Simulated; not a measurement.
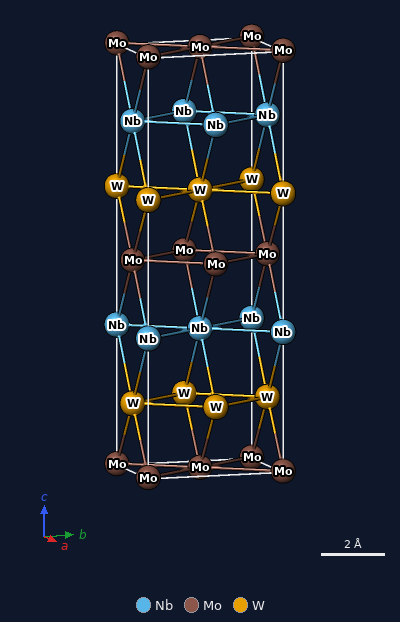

**Figure 1.** The input geometry (ball-and-stick view of the cell 4 times as large as that of the calculation, set on its symmetry axes, seen slightly off an axis). Near neighbours in the crystal (not all of them lie inside the picture): Nb has 2 Mo at 2.81 Å, 4 Nb at 2.78 Å and 2 W at 2.82 Å; Mo has 4 Mo at 2.78 Å, 2 Nb at 2.81 Å and 2 W at 2.70 Å; W has 2 Mo at 2.70 Å, 2 Nb at 2.82 Å and 4 W at 2.78 Å.

# NbMoW: geometry relaxation (part 1 of 2)

System: NbMoW (Fmm2, 3 atoms in the cell).
Method: DFT r2SCAN, scalar-relativistic, plane waves, PAW, no spin polarisation.

The structure derives from a Materials Project entry.

**What the program printed**
```
basis.fft_grid_basis auto: the FFT boxes are laid along the combinations [[1, -1, 0], [0, 1, 0], [0, 0, 1]] of the cell's own vectors, 2.782, 6.995 and 2.782 Å long. The dense box has 24×54×24 points. Along the cell's own vectors, as sized, it would have 54×54×24, 2.25 times as many. basis.fft_grid_basis: typed keeps the cell's own vectors: state it where this run's energies or levels are differenced outside the engine with another run's, or held beside a run that keeps those vectors.
Engine: dft, aarch64-unknown-linux-gnu
Pseudopotentials: kind: paw
Pseudopotential: Nb, paw, valence charge 13, recommended cutoff 500 eV (meta_gga), Nb.paw
Pseudopotential: Mo, paw, valence charge 14, recommended cutoff 500 eV (meta_gga), Mo.paw
Pseudopotential: W, paw, valence charge 14, recommended cutoff 500 eV (meta_gga), W.paw
Functional definition: r2SCAN
  parameter k0 = 0.174
  parameter k1 = 0.065
  parameter a1 = 4.9479
  exchange = r2scan_x(k0 = k0, k1 = k1, a1 = a1)
  correlation = r2scan_c
Crystal: 3 atoms, lattice volume = 49.656 Å³
Basis set: ecut = 500 eV, 1265 PW (Γ), FFT grids on a1−a2, a2, a3, exchange–correlation on 96×216×96 points (64 copies of the dense FFT grid, shifted against one another)
Bands: 25, of which v1, the nominal top of the filled ones, is band 21 counted from 1 (20 counted from 0)
Symmetry: 4 space group operations
Space group: Fmm2 (ITA 42), of the structure as read, at distance tolerance 3.7e-5 Å
k-points: 621 of 4096 (time reversal used)
Non-local potential: Nb, projectors of the file, l = 0: 3, l = 1: 2, l = 2: 2, l = 3: 1
Non-local potential: Mo, projectors of the file, l = 0: 3, l = 1: 2, l = 2: 2, l = 3: 1
Non-local potential: W, projectors of the file, l = 0: 3, l = 1: 2, l = 2: 2, l = 3: 1
PAW form: soft (Blöchl's): semilocal exchange-correlation on the pseudo side does not see the compensation charge
PAW frozen core: Nb, regenerated for the run's functional (the file was generated under x = pbe(κ = 0.804, μ = 0.2195149727645171), c = pbe(β = 0.06672455060314922))
PAW frozen core: Mo, regenerated for the run's functional (the file was generated under x = pbe(κ = 0.804, μ = 0.2195149727645171), c = pbe(β = 0.06672455060314922))
PAW frozen core: W, regenerated for the run's functional (the file was generated under x = pbe(κ = 0.804, μ = 0.2195149727645171), c = pbe(β = 0.06672455060314922))
PAW one-centre angular grid: Nb, 590 points (default); XC on 160 Gauss nodes
PAW one-centre angular grid: Mo, 590 points (default); XC on 160 Gauss nodes
PAW one-centre angular grid: W, 590 points (default); XC on 160 Gauss nodes
Initial density: superposition of atomic densities (neutral atoms: chi_scale 0, normalization atom), corrected by the library's trained network
Initial wavefunctions: pseudopotential atomic-orbital guess
Functional: x = r2scan, c = r2scan; τ floored in thin density (d = 2e-4 eV/Å³)
SCF iter   1: F=—  HF=-19928.707130 eV  |F-HF|=—  |Δ(HF+E_count)|=         —  Δρ=1.27e-2  dr2=2.16e-1  dr2_τ=9.45e-2  ethr=1.77e-3  ⟨swp⟩=5.0  Hψ=66344  notcnv=0
preconditioner: auto → Kerker (q_TF=auto, 2.643 Å⁻¹)  [metal: Δε(μ)=0.001 eV  Ē_g=4.780 eV  σ=0.100 eV  W_gap=0.01  n_scr=12 (ndim 8)  ℏωp=21.7 eV  f_vac=0.000  D(μ)=1.39/eV (n_scr^D=4)]
SCF iter   2: F=—  HF=-19928.703358 eV  |F-HF|=—  |Δ(HF+E_count)|=   3.77e-3  Δρ=4.35e-3  dr2=4.99e-3  dr2_τ=5.87e-3  ethr=5.26e-4  ⟨swp⟩=1.9  Hψ=21867  notcnv=0  defer=100
SCF iter   3: F=—  HF=-19928.703998 eV  |F-HF|=—  |Δ(HF+E_count)|=   6.40e-4  Δρ=2.44e-3  dr2=2.01e-3  dr2_τ=1.70e-4  ethr=1.22e-5  ⟨swp⟩=2.1  Hψ=20229  notcnv=0  defer=100
SCF iter   4: F=—  HF=-19928.704128 eV  |F-HF|=—  |Δ(HF+E_count)|=   1.30e-4  Δρ=5.20e-4  dr2=1.47e-4  dr2_τ=4.20e-5  ethr=4.90e-6  ⟨swp⟩=2.0  Hψ=22969  notcnv=0  defer=100
SCF iter   5: F=—  HF=-19928.704136 eV  |F-HF|=—  |Δ(HF+E_count)|=   8.58e-6  Δρ=1.57e-4  dr2=3.18e-5  dr2_τ=1.89e-6  ethr=3.59e-7  ⟨swp⟩=2.1  Hψ=20865  notcnv=0  defer=100
SCF iter   6: F=—  HF=-19928.704136 eV  |F-HF|=—  |Δ(HF+E_count)|=   8.14e-7  Δρ=5.35e-5  dr2=4.66e-6  dr2_τ=4.12e-7  ethr=7.75e-8  ⟨swp⟩=2.1  Hψ=19303  notcnv=0  defer=100
SCF iter   7: F=-19928.704135 eV  HF=-19928.704135 eV  |F-HF|=1.03e-8  |Δ(HF+E_count)|=   3.44e-7  Δρ=7.88e-6  dr2=3.48e-8  dr2_τ=2.65e-9  ethr=2.44e-10  ⟨swp⟩=5.2  Hψ=65566  notcnv=0
SCF 1 converged in 7 iterations: F = -19928.704135 eV  dr2 = 3.48e-8
  greatest PAW one-centre occupation: 1.000 electrons in one spin orbital (limit 2), on the Nb atom at site 0 (counted from 0), in its partial waves of l = 0
relax step   1: F+E_penalty+E_count = -19928.70413533 eV  Δ(F+E_penalty+E_count) = +0.000e0 eV  max|allowed force component| = 1.031e-1 eV/Å  Δτ_max = 0.0000 Å  P = -2.079 GPa  Ω = 49.656 Å³  (7 SCF iters, dr2 threshold 1.00e-7 eV, accepted)
Crystal: 3 atoms, lattice volume = 47.960 Å³
Basis set: ecut = 500 eV, 1185 PW (Γ), FFT grids on a1−a2, a2, a3, exchange–correlation on 96×216×96 points (64 copies of the dense FFT grid, shifted against one another)
Initial density: handed on by an earlier stage of this run
Initial wavefunctions: those handed on with the density
iter 1 solved again at ethr=2.96e-4 eV; its pass at ethr=3.10e-3 eV (dr2=1.21e-1 eV) is discarded
SCF iter   1: F=—  HF=-19928.582798 eV  |F-HF|=—  |Δ(HF+E_count)|=         —  Δρ=6.70e-3  dr2=1.21e-1  dr2_τ=1.46e-1  ethr=2.96e-4  ⟨swp⟩=1.0  Hψ=85863  notcnv=0
preconditioner: auto → Kerker (q_TF=auto, 2.658 Å⁻¹)  [metal: Δε(μ)=0.002 eV  Ē_g=4.933 eV  σ=0.100 eV  W_gap=0.01  n_scr=12 (ndim 8)  ℏωp=22.1 eV  f_vac=0.000  D(μ)=1.44/eV (n_scr^D=4)]
SCF iter   2: F=—  HF=-19928.677664 eV  |F-HF|=—  |Δ(HF+E_count)|=   9.49e-2  Δρ=2.38e-3  dr2=7.58e-3  dr2_τ=2.09e-3  ethr=2.95e-4  ⟨swp⟩=2.5  Hψ=25007  notcnv=0
SCF iter   3: F=—  HF=-19928.678177 eV  |F-HF|=—  |Δ(HF+E_count)|=   5.13e-4  Δρ=1.27e-3  dr2=2.30e-3  dr2_τ=8.82e-5  ethr=1.85e-5  ⟨swp⟩=1.1  Hψ=15596  notcnv=0
SCF iter   4: F=—  HF=-19928.678053 eV  |F-HF|=—  |Δ(HF+E_count)|=   1.24e-4  Δρ=3.00e-4  dr2=1.43e-4  dr2_τ=2.33e-5  ethr=5.60e-6  ⟨swp⟩=2.3  Hψ=19722  notcnv=0
SCF iter   5: F=—  HF=-19928.678041 eV  |F-HF|=—  |Δ(HF+E_count)|=   1.26e-5  Δρ=1.08e-4  dr2=6.87e-6  dr2_τ=6.68e-7  ethr=3.50e-7  ⟨swp⟩=2.0  Hψ=20776  notcnv=0
SCF iter   6: F=—  HF=-19928.678041 eV  |F-HF|=—  |Δ(HF+E_count)|=   3.26e-7  Δρ=1.93e-5  dr2=3.24e-7  dr2_τ=2.42e-8  ethr=1.67e-8  ⟨swp⟩=2.0  Hψ=20778  notcnv=0
SCF iter   7: F=-19928.678041 eV  HF=-19928.678041 eV  |F-HF|=1.37e-8  |Δ(HF+E_count)|=   3.27e-8  Δρ=5.44e-6  dr2=2.37e-8  dr2_τ=1.96e-9  ethr=7.32e-10  ⟨swp⟩=5.2  Hψ=60592  notcnv=0
SCF 2 converged in 7 iterations: F = -19928.678041 eV  dr2 = 2.37e-8
relax step   2: F+E_penalty+E_count = -19928.67804122 eV  Δ(F+E_penalty+E_count) = +2.609e-2 eV  max|allowed force component| = 3.163e-1 eV/Å  Δτ_max = 0.0214 Å  P = +6.882 GPa  Ω = 47.960 Å³  energy of the carried Pulay correction = +9.369e-4 eV  (7 SCF iters, dr2 threshold 3.00e-7 eV, rejected (line search))
Crystal: 3 atoms, lattice volume = 49.251 Å³
Basis set: ecut = 500 eV, 1249 PW (Γ), FFT grids on a1−a2, a2, a3, exchange–correlation on 96×216×96 points (64 copies of the dense FFT grid, shifted against one another)
iter 1 solved again at ethr=2.05e-4 eV; its pass at ethr=3.10e-3 eV (dr2=8.40e-2 eV) is discarded
SCF iter   1: F=—  HF=-19928.644867 eV  |F-HF|=—  |Δ(HF+E_count)|=         —  Δρ=5.32e-3  dr2=8.43e-2  dr2_τ=8.47e-2  ethr=2.05e-4  ⟨swp⟩=1.0  Hψ=84630  notcnv=0
preconditioner: auto → Kerker (q_TF=auto, 2.646 Å⁻¹)  [metal: Δε(μ)=0.001 eV  Ē_g=4.781 eV  σ=0.100 eV  W_gap=0.01  n_scr=12 (ndim 8)  ℏωp=21.8 eV  f_vac=0.000  D(μ)=1.41/eV (n_scr^D=4)]
SCF iter   2: F=—  HF=-19928.707328 eV  |F-HF|=—  |Δ(HF+E_count)|=   6.25e-2  Δρ=1.89e-3  dr2=4.08e-3  dr2_τ=1.47e-3  ethr=2.05e-4  ⟨swp⟩=2.6  Hψ=24488  notcnv=0
SCF iter   3: F=—  HF=-19928.707705 eV  |F-HF|=—  |Δ(HF+E_count)|=   3.77e-4  Δρ=9.96e-4  dr2=1.39e-3  dr2_τ=6.50e-5  ethr=9.95e-6  ⟨swp⟩=1.2  Hψ=15671  notcnv=0
SCF iter   4: F=—  HF=-19928.707655 eV  |F-HF|=—  |Δ(HF+E_count)|=   5.00e-5  Δρ=2.73e-4  dr2=1.29e-4  dr2_τ=1.45e-5  ethr=3.39e-6  ⟨swp⟩=2.2  Hψ=19717  notcnv=0
SCF iter   5: F=—  HF=-19928.707645 eV  |F-HF|=—  |Δ(HF+E_count)|=   1.03e-5  Δρ=9.04e-5  dr2=7.19e-6  dr2_τ=5.49e-7  ethr=3.14e-7  ⟨swp⟩=2.1  Hψ=20723  notcnv=0
SCF iter   6: F=—  HF=-19928.707644 eV  |F-HF|=—  |Δ(HF+E_count)|=   4.75e-7  Δρ=1.58e-5  dr2=1.88e-7  dr2_τ=1.32e-8  ethr=1.75e-8  ⟨swp⟩=2.0  Hψ=20733  notcnv=0
SCF iter   7: F=—  HF=-19928.707644 eV  |F-HF|=—  |Δ(HF+E_count)|=   1.50e-7  Δρ=4.10e-6  dr2=1.24e-8  dr2_τ=7.72e-10  ethr=4.58e-10  ⟨swp⟩=2.0  Hψ=23918  notcnv=0
SCF iter   8: F=—  HF=-19928.707644 eV  |F-HF|=—  |Δ(HF+E_count)|=   1.86e-9  Δρ=7.88e-7  dr2=5.45e-10  dr2_τ=3.80e-11  ethr=3.02e-11  ⟨swp⟩=2.5  Hψ=23470  notcnv=0
SCF iter   9: F=-19928.707644 eV  HF=-19928.707644 eV  |F-HF|=1.82e-11  |Δ(HF+E_count)|=  7.28e-12  Δρ=1.78e-7  dr2=2.75e-11  dr2_τ=2.57e-12  ethr=1.00e-12  ⟨swp⟩=4.9  Hψ=78072  notcnv=0
the search or the solves at the SCF's close seem to have found levels that the self-consistency loop had missed (the run counts 1). By its estimate they hold under 1e-12 electrons; where the run keeps them, the occupations were computed again with them
SCF 3 converged in 9 iterations: F = -19928.707644 eV  dr2 = 2.75e-11
relax step   3: F+E_penalty+E_count = -19928.70764446 eV  Δ(F+E_penalty+E_count) = -3.509e-3 eV  max|allowed force component| = 5.812e-3 eV/Å  Δτ_max = 0.0054 Å  P = -0.104 GPa  Ω = 49.251 Å³  energy of the carried Pulay correction = +2.211e-4 eV  (9 SCF iters, accepted)
Crystal: 3 atoms, lattice volume = 49.229 Å³
iter 1 solved again at ethr=5.55e-8 eV; its pass at ethr=3.10e-3 eV (dr2=2.27e-5 eV) is discarded
SCF iter   1: F=—  HF=-19928.707640 eV  |F-HF|=—  |Δ(HF+E_count)|=         —  Δρ=9.50e-5  dr2=2.27e-5  dr2_τ=3.44e-5  ethr=5.55e-8  ⟨swp⟩=2.1  Hψ=81496  notcnv=0
preconditioner: auto → Kerker (q_TF=auto, 2.646 Å⁻¹)  [metal: Δε(μ)=0.011 eV  Ē_g=4.798 eV  σ=0.100 eV  W_gap=0.06  n_scr=12 (ndim 8)  ℏωp=21.8 eV  f_vac=0.000  D(μ)=1.40/eV (n_scr^D=4)]
SCF iter   2: F=—  HF=-19928.707665 eV  |F-HF|=—  |Δ(HF+E_count)|=   2.42e-5  Δρ=4.16e-5  dr2=1.85e-6  dr2_τ=3.45e-7  ethr=5.53e-8  ⟨swp⟩=2.4  Hψ=23790  notcnv=0
SCF iter   3: F=—  HF=-19928.707665 eV  |F-HF|=—  |Δ(HF+E_count)|=   1.12e-7  Δρ=2.08e-5  dr2=4.16e-7  dr2_τ=3.08e-8  ethr=4.52e-9  ⟨swp⟩=1.2  Hψ=15720  notcnv=0
SCF iter   4: F=—  HF=-19928.707665 eV  |F-HF|=—  |Δ(HF+E_count)|=   4.61e-9  Δρ=6.64e-6  dr2=5.80e-8  dr2_τ=8.15e-9  ethr=1.01e-9  ⟨swp⟩=2.2  Hψ=19795  notcnv=0
SCF iter   5: F=-19928.707665 eV  HF=-19928.707665 eV  |F-HF|=8.37e-10  |Δ(HF+E_count)|=   3.31e-9  Δρ=1.84e-6  dr2=1.90e-9  dr2_τ=1.89e-10  ethr=9.59e-11  ⟨swp⟩=4.0  Hψ=50107  notcnv=0
SCF 4 converged in 5 iterations: F = -19928.707665 eV  dr2 = 1.90e-9
```
